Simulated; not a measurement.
**P16F: geometry relaxation (part 1 of 3)**

P16F (slab, 17 atoms in the cell), computed with DFT PBE+D3(BJ), scalar-relativistic, plane waves, PAW, no spin polarisation.

The structure derives from an entry of the Crystallography Open Database. The input holds or restrains some coordinates. Forces given for the steps count only the free coordinates. It belongs to a series of runs on one base structure; here: F over the place (0/4, 2/4) of the surface cell, its height relaxed.

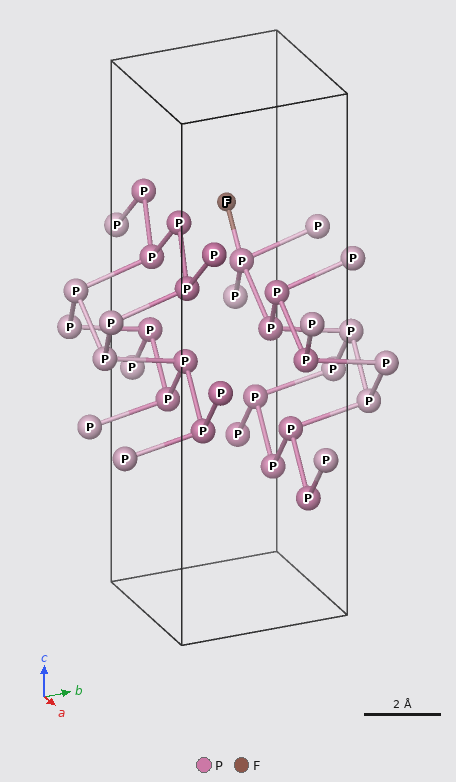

The starting structure (ball-and-stick view of the cell of the calculation, with the vacuum cut short, seen slightly off an axis; neighbours outside the cell are drawn fainter). An atom can appear more than once, as a periodic image.

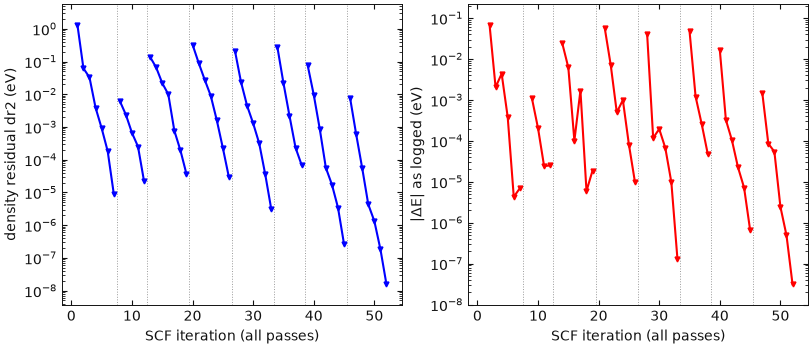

Convergence of the self-consistent field: density residual dr2 and size of the energy change against the SCF iteration. The dotted lines part the SCF passes of the relaxation: geometry steps, rejected trials and re-solves on a re-selected basis. The 8 passes take 5 to 7 iterations each, 52 in all.

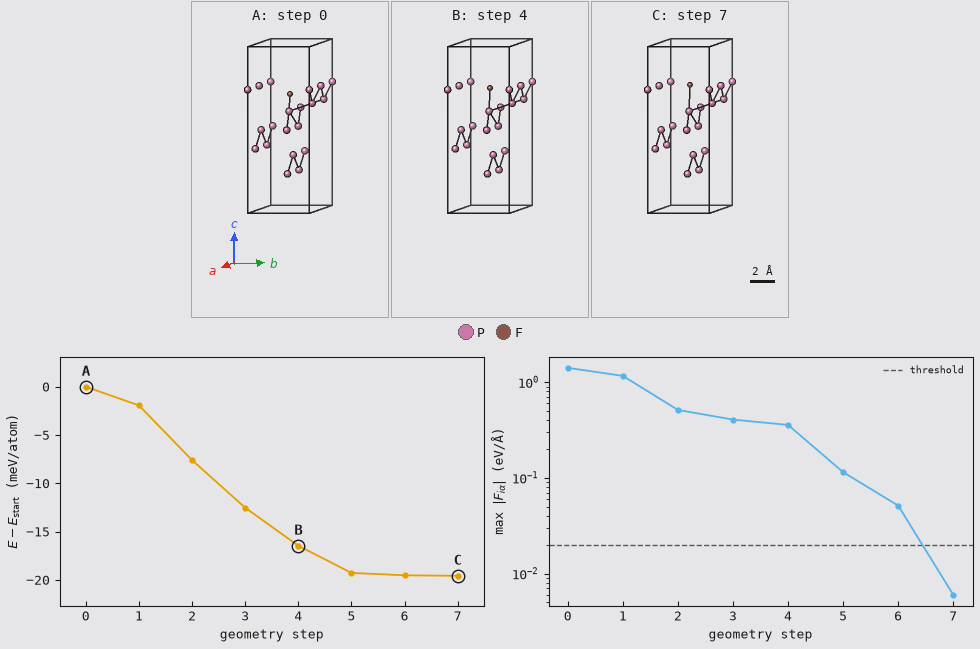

Frames of the restrained relaxation (ball-and-stick view of the cell of the calculation, with the vacuum cut short (origin shifted), seen slightly off an axis) above the curves, on which the letters mark them (the first geometry is step 0 here and step 1 in the log).

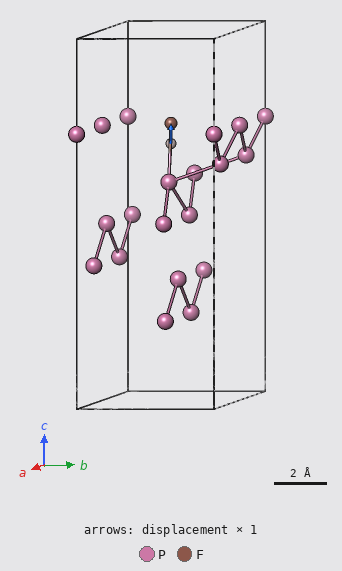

Start (faint) and end (solid) with the displacements as blue arrows, at true length (ball-and-stick view of the cell of the calculation, with the vacuum cut short (origin shifted), seen slightly off an axis). The largest move is that of F17, 0.80 Å. P stays in place. The lattice vectors keep their values. Among the contacts that change: P11–F17 1.650 → 2.372 Å. Bonds break: P11–F17 (1.65 → 2.37 Å). Among the angles that change: P9–P11–F17 161.7° → 151.7°, P10–P11–F17 101.6° → 111.1°, P13–P11–F17 78.6° → 75.3°. Over 7 geometry steps the energy falls by 19.6 meV per atom. The largest force component goes from 1.4 to 0.006 eV/Å. (Atoms are counted from 1 in the order of the input.)

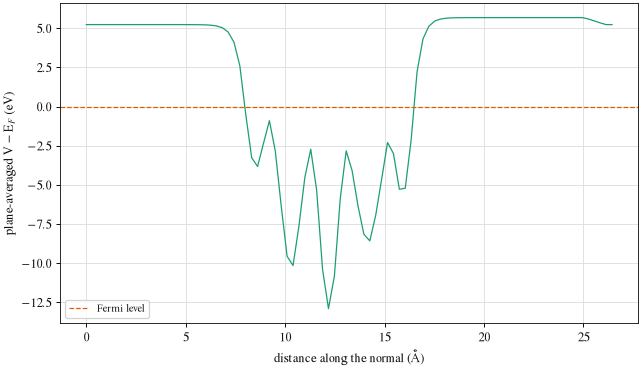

Plane average of the electrostatic potential energy of an electron across the cell, from the Fermi level. The vacuum level lies 5.68 eV above the Fermi level on the upper side and 5.23 eV on the lower.

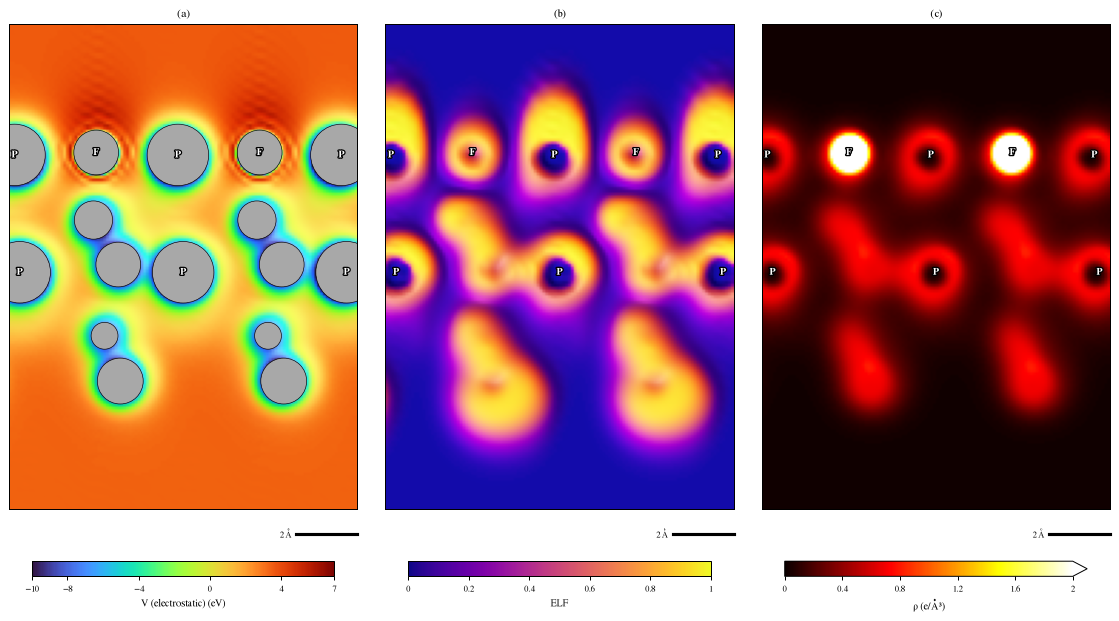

(a) electrostatic potential energy of an electron; (b) electron localisation function; (c) valence charge density (pseudo) on the (100) plane of the calculation cell, a cut from vacuum to vacuum. Grey discs, where drawn, cover atomic cores. Atoms in the plane: P and F. The density dies away to nearly zero in the vacuum. The fields are those of the smooth PAW valence density.

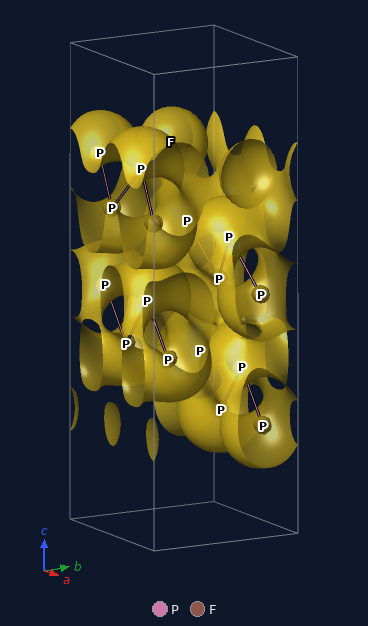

Isosurface of the valence electron density at 0.2 e/Å³ (yellow), seen slightly off an axis. Sticks mark near contacts. At this value the density is joined into chains; it holds about 80 % of the electrons treated as valence. On the grid the lowest density along these lines, outside the cores, is 0.82 e/Å³ (P–P, 2.16 Å), 0.29 e/Å³ (P–F, 2.37 Å) and 0.74 e/Å³ (P–P, 2.23 Å).

The input that produced these results follows, with the program's output.

**Input file**
```yaml
crystal:
  lattice:
    - [6.6450484625, 0.0, 0.0]
    - [-1.6612621156, 5.0957603527, 0.0]
    - [0.0, 0.0, 26.734506721]
  atoms:
    - { symbol: P, position: [0.4468098299, 0.7872393196, 0.317941157] }
    - { symbol: P, position: [0.9468098299, 0.7872393196, 0.317941157] }
    - { symbol: P, position: [0.1968098299, 0.7872393196, 0.3734579102] }
    - { symbol: P, position: [0.6968098299, 0.7872393196, 0.3734579102] }
    - { symbol: P, position: [0.3031901701, 0.2127606804, 0.3958715733] }
    - { symbol: P, position: [0.8031901701, 0.2127606804, 0.3958715733] }
    - { symbol: P, position: [0.0531901701, 0.2127606804, 0.4513883264] }
    - { symbol: P, position: [0.5531901701, 0.2127606804, 0.4513883264] }
    - { symbol: P, position: [0.4435563462, 0.7738938339, 0.4608262082] }
    - { symbol: P, position: [0.9435563462, 0.7738938339, 0.4608262082] }
    - { symbol: P, position: [0.1782050437, 0.712338229, 0.5153751434] }
    - { symbol: P, position: [0.6782050437, 0.712338229, 0.5153751434] }
    - { symbol: P, position: [0.2819290759, 0.1260341662, 0.5445692564] }
    - { symbol: P, position: [0.7819290759, 0.1260341662, 0.5445692564] }
    - { symbol: P, position: [0.0448537468, 0.177734491, 0.5952537821] }
    - { symbol: P, position: [0.5448537468, 0.177734491, 0.5952537821] }
    - { symbol: F, position: [0.0448537468, 0.677734491, 0.5683222959] }
basis:
  ecutwfc: 420
kpoints:
  mp_grid: { grid: [5, 6, 1] }
hamiltonian:
  xc: pbe
  dispersion: d3bj
scf:
  occupations: { method: gaussian, width: 0.1 }
output:
  forces: true
  eigenvalues: true
  write_density: true
  write_potential: true
  elf: true
  volumetric_format: npy
relax:
  adjacent_minimum: "off"
  f_tol: 0.02
  max_steps: 25
  constraints:
    - { sites: [0, 1, 2, 3, 4, 5, 6, 7, 8, 9, 10, 11, 12, 13, 14, 15] }
    - { site: 16, fix: xy }
efield:
  axis: 3
  dipole_correction: true
  ramp_width: 0.04
```

Launched with:
```bash
dft run input.yaml --threads 2 --pin off --max-ram 5120MiB --backend cpu --events-out ev --progress --plain --runs-dir out
```

**What the program printed**
```
Engine: dft, aarch64-unknown-linux-gnu
Pseudopotentials: kind: paw
Pseudopotential: P, paw, valence charge 5, recommended cutoff 420 eV (normal), P.paw
Pseudopotential: F, paw, valence charge 7, recommended cutoff 420 eV (normal), F.paw
Functional definition: PBE
  parameter kappa = 0.804
  parameter beta = 0.06672455060314922
  exchange = pbe_x(kappa = kappa, mu = beta*pi^2/3)
  correlation = pbe_c(beta = beta)
Crystal: 17 atoms, lattice volume = 905.272 Å³
Basis set: ecut = 420 eV, 17635 PW (Γ), exchange–correlation on 90×72×360 points (8 copies of the dense FFT grid, shifted against one another)
Bands: 61, of which v1, the nominal top of the filled ones, is band 44 counted from 1 (43 counted from 0)
Symmetry: 1 space group operations
Space group: P1 (ITA 1), of the structure as read, at distance tolerance 9.7e-5 Å
k-points: 16 of 30 (time reversal used)
Non-local potential: P, projectors of the file, l = 0: 2, l = 1: 2, l = 2: 2
Non-local potential: F, projectors of the file, l = 0: 2, l = 1: 2, l = 2: 1
PAW form: soft (Blöchl's): semilocal exchange-correlation on the pseudo side does not see the compensation charge
PAW one-centre angular grid: P, 110 points (default); XC on 64 Gauss nodes
PAW one-centre angular grid: F, 110 points (default); XC on 64 Gauss nodes
Initial density: superposition of atomic densities (neutral atoms: chi_scale 0, normalization atom), corrected by the library's trained network
Initial wavefunctions: pseudopotential atomic-orbital guess
Functional: x = pbe(κ = 0.804, μ = 0.2195149727645171), c = pbe(β = 0.06672455060314922)
SCF iter   1: F=—  HF=-12898.984611 eV  |F-HF|=—  |Δ(HF+E_count)|=         —  Δρ=4.39e-3  dr2=1.35e0  ethr=1.77e-3  p=0.081 e·Å  D=1.62e-2 V/Å  ΔV_dip=-0.43 eV  dr2_dipole=4.42e-1  V_vac-E_F(+/−)=5.23/5.66 eV  ⟨swp⟩=10.6  Hψ=6470  notcnv=0  defer=15
efield: sawtooth ramp at fractional position 0.9366 (placed from the atoms, in the widest stretch of the axis that holds none; the zero of the levels goes with the place), width 0.0400; the density the first Hamiltonian is built on has a dipole p = 0.081 e·Å; the dipole correction subtracts the counter field D = 1.62e-2 V/Å, which shifts the + side's vacuum level by -0.43 eV against the − side's; the planar-averaged density in the ramp window peaks in size at 1.2e-6 e/Å³
preconditioner: auto → LDOS  [metal: Δε(μ)=0.014 eV  Ē_g=8.807 eV  σ=0.100 eV  W_gap=0.08  n_scr=90 (ndim 8)  ℏωp=11.4 eV  f_vac=0.608  D(μ)=11.49/eV (n_scr^D=58)  β→1.0]
SCF iter   2: F=—  HF=-12898.914855 eV  |F-HF|=—  |Δ(HF+E_count)|=   6.98e-2  Δρ=1.83e-3  dr2=6.21e-2  ethr=1.55e-3  p=0.028 e·Å  D=5.60e-3 V/Å  ΔV_dip=-0.15 eV  dr2_dipole=1.61e-3  V_vac-E_F(+/−)=5.09/5.24 eV  ⟨swp⟩=1.0  Hψ=1136  notcnv=0  defer=33
SCF iter   3: F=—  HF=-12898.912803 eV  |F-HF|=—  |Δ(HF+E_count)|=   2.05e-3  Δρ=1.08e-3  dr2=3.26e-2  ethr=7.14e-5  p=0.031 e·Å  D=6.19e-3 V/Å  ΔV_dip=-0.17 eV  dr2_dipole=2.99e-3  V_vac-E_F(+/−)=5.09/5.25 eV  ⟨swp⟩=2.0  Hψ=1418  notcnv=0  defer=112
SCF iter   4: F=—  HF=-12898.908426 eV  |F-HF|=—  |Δ(HF+E_count)|=   4.38e-3  Δρ=4.28e-4  dr2=3.90e-3  ethr=3.75e-5  p=0.025 e·Å  D=5.07e-3 V/Å  ΔV_dip=-0.14 eV  dr2_dipole=8.17e-6  V_vac-E_F(+/−)=5.08/5.21 eV  ⟨swp⟩=2.0  Hψ=1358  notcnv=0  defer=112
SCF iter   5: F=—  HF=-12898.908044 eV  |F-HF|=—  |Δ(HF+E_count)|=   3.82e-4  Δρ=2.00e-4  dr2=9.25e-4  ethr=4.49e-6  p=0.025 e·Å  D=5.02e-3 V/Å  ΔV_dip=-0.13 eV  dr2_dipole=6.65e-5  V_vac-E_F(+/−)=5.08/5.21 eV  ⟨swp⟩=2.4  Hψ=1783  notcnv=0  defer=46
SCF iter   6: F=—  HF=-12898.908040 eV  |F-HF|=—  |Δ(HF+E_count)|=   4.28e-6  Δρ=8.85e-5  dr2=1.83e-4  ethr=1.06e-6  p=0.025 e·Å  D=5.05e-3 V/Å  ΔV_dip=-0.14 eV  dr2_dipole=2.28e-5  V_vac-E_F(+/−)=5.08/5.21 eV  ⟨swp⟩=2.6  Hψ=1345  notcnv=0  defer=46
SCF iter   7: F=-12898.908029 eV  HF=-12898.908033 eV  |F-HF|=4.36e-6  |Δ(HF+E_count)|=   6.93e-6  Δρ=2.29e-5  dr2=9.26e-6  ethr=1.15e-8  p=0.025 e·Å  D=5.07e-3 V/Å  ΔV_dip=-0.14 eV  dr2_dipole=1.46e-7  V_vac-E_F(+/−)=5.08/5.21 eV  ⟨swp⟩=23.9  Hψ=12227  notcnv=0
SCF 1 converged in 7 iterations: F = -12898.908029 eV  dr2 = 9.26e-6
  greatest PAW one-centre occupation: 0.939 electrons in one spin orbital (limit 2), on the F atom at site 16 (counted from 0), in its partial waves of l = 0
relax step   1: F+E_penalty+E_count = -12898.90802868 eV  Δ(F+E_penalty+E_count) = +0.000e0 eV  max|allowed force component| = 1.411e0 eV/Å  Δτ_max = 0.0000 Å  (7 SCF iters, dr2 threshold 1.00e-5 eV, accepted)
Initial density: handed on by an earlier stage of this run
Initial wavefunctions: those handed on with the density
iter 1 solved again at ethr=6.97e-6 eV; its pass at ethr=3.10e-3 eV (dr2=6.06e-3 eV) is discarded
SCF iter   1: F=—  HF=-12898.942193 eV  |F-HF|=—  |Δ(HF+E_count)|=         —  Δρ=1.00e-3  dr2=6.24e-3  ethr=6.97e-6  p=0.025 e·Å  D=5.07e-3 V/Å  ΔV_dip=-0.14 eV  dr2_dipole=1.04e-5  V_vac-E_F(+/−)=5.08/5.22 eV  ⟨swp⟩=2.1  Hψ=2926  notcnv=0  defer=56
efield: sawtooth ramp at fractional position 0.9366 (handed on by an earlier solve), width 0.0400; the density the first Hamiltonian is built on has a dipole p = 0.025 e·Å; the dipole correction subtracts the counter field D = 5.07e-3 V/Å, which shifts the + side's vacuum level by -0.14 eV against the − side's; the planar-averaged density in the ramp window peaks in size at 1.9e-7 e/Å³
preconditioner: auto → LDOS  [metal: Δε(μ)=0.012 eV  Ē_g=8.778 eV  σ=0.100 eV  W_gap=0.07  n_scr=90 (ndim 8)  ℏωp=11.4 eV  f_vac=0.607  D(μ)=11.55/eV (n_scr^D=58)  β→1.0]
SCF iter   2: F=—  HF=-12898.941103 eV  |F-HF|=—  |Δ(HF+E_count)|=   1.09e-3  Δρ=4.12e-4  dr2=2.38e-3  ethr=6.97e-6  p=0.024 e·Å  D=4.88e-3 V/Å  ΔV_dip=-0.13 eV  dr2_dipole=5.83e-5  V_vac-E_F(+/−)=5.08/5.21 eV  ⟨swp⟩=2.0  Hψ=1506  notcnv=0  defer=56
SCF iter   3: F=—  HF=-12898.940898 eV  |F-HF|=—  |Δ(HF+E_count)|=   2.05e-4  Δρ=2.03e-4  dr2=6.68e-4  ethr=2.74e-6  p=0.025 e·Å  D=4.95e-3 V/Å  ΔV_dip=-0.13 eV  dr2_dipole=3.51e-5  V_vac-E_F(+/−)=5.08/5.21 eV  ⟨swp⟩=2.1  Hψ=1471  notcnv=0  defer=56
SCF iter   4: F=—  HF=-12898.940922 eV  |F-HF|=—  |Δ(HF+E_count)|=   2.43e-5  Δρ=1.01e-4  dr2=2.53e-4  ethr=7.67e-7  p=0.025 e·Å  D=4.95e-3 V/Å  ΔV_dip=-0.13 eV  dr2_dipole=1.10e-6  V_vac-E_F(+/−)=5.08/5.21 eV  ⟨swp⟩=2.0  Hψ=1366  notcnv=0  defer=56
SCF iter   5: F=-12898.940885 eV  HF=-12898.940897 eV  |F-HF|=1.24e-5  |Δ(HF+E_count)|=   2.50e-5  Δρ=3.10e-5  dr2=2.21e-5  ethr=1.15e-7  p=0.025 e·Å  D=4.96e-3 V/Å  ΔV_dip=-0.13 eV  dr2_dipole=2.90e-6  V_vac-E_F(+/−)=5.08/5.21 eV  ⟨swp⟩=22.5  Hψ=13071  notcnv=0
SCF 2 converged in 5 iterations: F = -12898.940885 eV  dr2 = 2.21e-5
relax step   2: F+E_penalty+E_count = -12898.94088454 eV  Δ(F+E_penalty+E_count) = -3.286e-2 eV  max|allowed force component| = 1.163e0 eV/Å  Δτ_max = 0.0257 Å  (5 SCF iters, dr2 threshold 1.00e-4 eV, accepted)
```

Timing: the PBE+D3(BJ) relaxation behind this (17 atoms in its input) took 7.1 min (wall time) on 2 threads of Arm Neoverse V2, with a peak memory of 1.5 GiB. The host was shared with other jobs. The program was a development build.
